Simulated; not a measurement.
Consider GdO, space group F-43m.

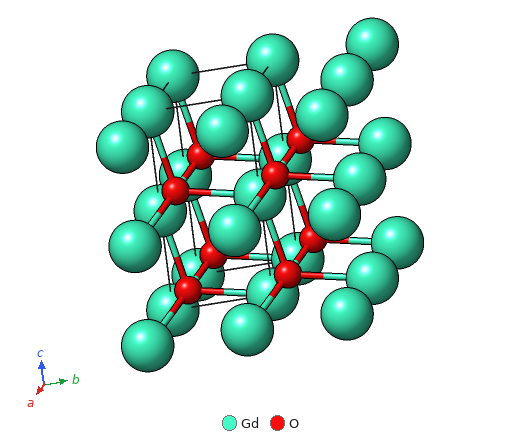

The structure (gadolinium teal, oxygen red). Bonds to atoms that aren't drawn are left out. 2×2×1 cells are drawn. Some periodic images of atoms are drawn too.

```yaml
crystal:
  lattice:
    - [0.00000, 2.70000, 2.70000]
    - [2.70000, 0.00000, 2.70000]
    - [5.40000, 5.40000, 0.00000]
  atoms:
    - { symbol: Gd, position: [0.00000, 0.00000, 0.00000] }
    - { symbol: Gd, position: [0.00000, 0.00000, 0.50000] }
    - { symbol: O, position: [0.25000, 0.25000, 0.12500] }
    - { symbol: O, position: [0.25000, 0.25000, 0.62500] }
```

Computed with an electronic-structure code: LDA with U = 6 eV on Gd f; plane-wave spin-polarised DFT, collinear, default PAW files, self-consistent single point. Run with cutoff 420 eV, 10×10×5 k-mesh, Fermi-Dirac occupations, smearing width 0.1 eV, search for lower states off, initial order antiferro q=(0,0,1/2) +-, supercell matrix ([1, 0, 0], [0, 1, 0], [0, 0, 2]), start orbitals atoms, starting moments 7 -7 0 0 μB. Functional: LDA with U = 6 eV on Gd f. The cell is a database entry; whether it is the phase that this substance takes at low temperature was not checked, so the results belong to this structure alone. The program's own search for lower states was off in the run that this rests on. The 4f shell is half filled, so it carries no orbital moment to first order.

**Question.** What does the calculation give for the site moment?

By Hund's rule a half-filled 4f shell holds seven parallel spins, so Gd carries about 7 μB. Opposed moments of equal size cancel, so the cell has no net moment. Symmetry leaves 2 kinds of site among the 4 atoms, and equivalent atoms carry values of equal size. Of the site moment by atom, the largest in size is 6.93 μB, on Gd1.

Site moment by atom:

```tsv
atom	site moment (μB)
Gd1	6.93
Gd2	-6.93
O3	-0.01
O4	0.01
```

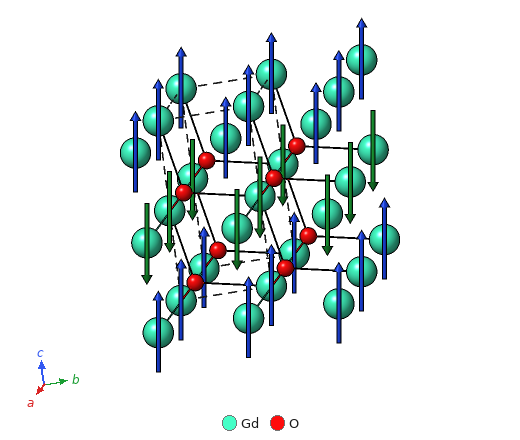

Site moment as arrows, the longest 6.93 μB. Up and down stand for the sign. Arrows give size and sign along the axis of quantisation, drawn up and down the page. The two directions have two colours.

The run (SCF, LDA+U, spin-polarised, GdO, 4 atoms, k-mesh 10×10×5, cutoff 420 eV) took 10 s on 2 threads of Arm Neoverse V2, shared host.

[Logs and program files are shortened in this print: banners, set-up blocks, solver, clock and traceback lines can be left out without a mark of their own.]

[Logs are printed without paths, hosts, clocks, repeated set-up lines and the standing remarks that a program may print on its own settings, such as how far it seeks lower states.]

[Hosts, paths, dates, database ids (printed as entryN), source tags and the programs' standing remarks are cut or masked in the printed files.]

[Where a cell is said to come from a database of computed structures, the database is the Materials Project.]
